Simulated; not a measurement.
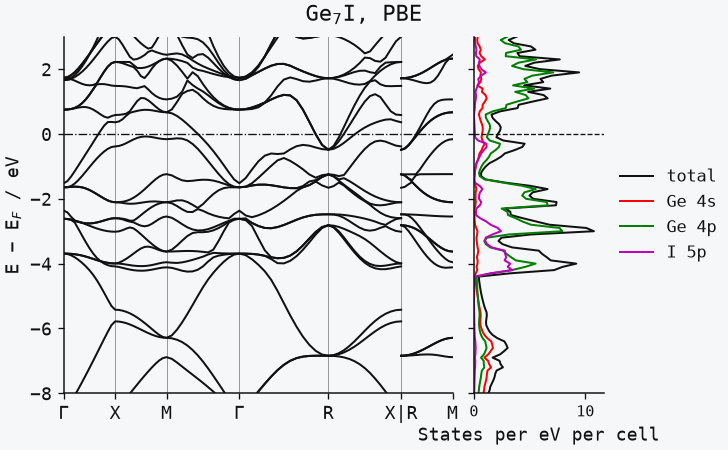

Band structure and density of states. Energies are counted from the Fermi level. The partial curves are projected on Löwdin-orthogonalised atomic shells.

What lattice type does the k path imply?

Answer. A simple cubic lattice: the path Γ–X–M–Γ–R–X|R–M runs through the special points of its Brillouin zone.

The material is Ge7I, space group P-43m, 8 atoms in the cell.

Level of theory: DFT PBE, scalar-relativistic, plane waves, PAW, no spin polarisation, 6×6×6 k mesh, 420 eV cutoff, Gaussian smearing of 0.1 eV.

Is there a gap at the Fermi level?

Answer. A metal: 3 bands cross the Fermi level along this path.

What is the density of states at the Fermi level?

Answer. The density of states at the Fermi level isn't well fixed here: it changes fast, and within 0.3 eV it runs from 2 to 4.6 per eV and cell.

What carries the states at the Fermi level?

Answer. By projected weight, the states within 0.3 eV of the Fermi level are Ge 4p (60 %) and Ge 4s (30 %).

Which levels at X lie nearest to the Fermi level?

Answer. At X the nearest levels lie 0.38 eV below and 0.36 eV above the Fermi level.

The structure is an invented one, so it need not be a known or stable phase.

The PBE single point behind this (8 atoms in its input) took 4.5 min (wall time) on one thread of Arm Neoverse V2, with a peak memory of 1 GiB. Launch command: `dft run input.yaml --threads 1 --pin off --max-ram 2048MiB --backend cpu --events-out ev --progress --plain --runs-dir out`. The host was shared, so the time is rough. The program was a development build.
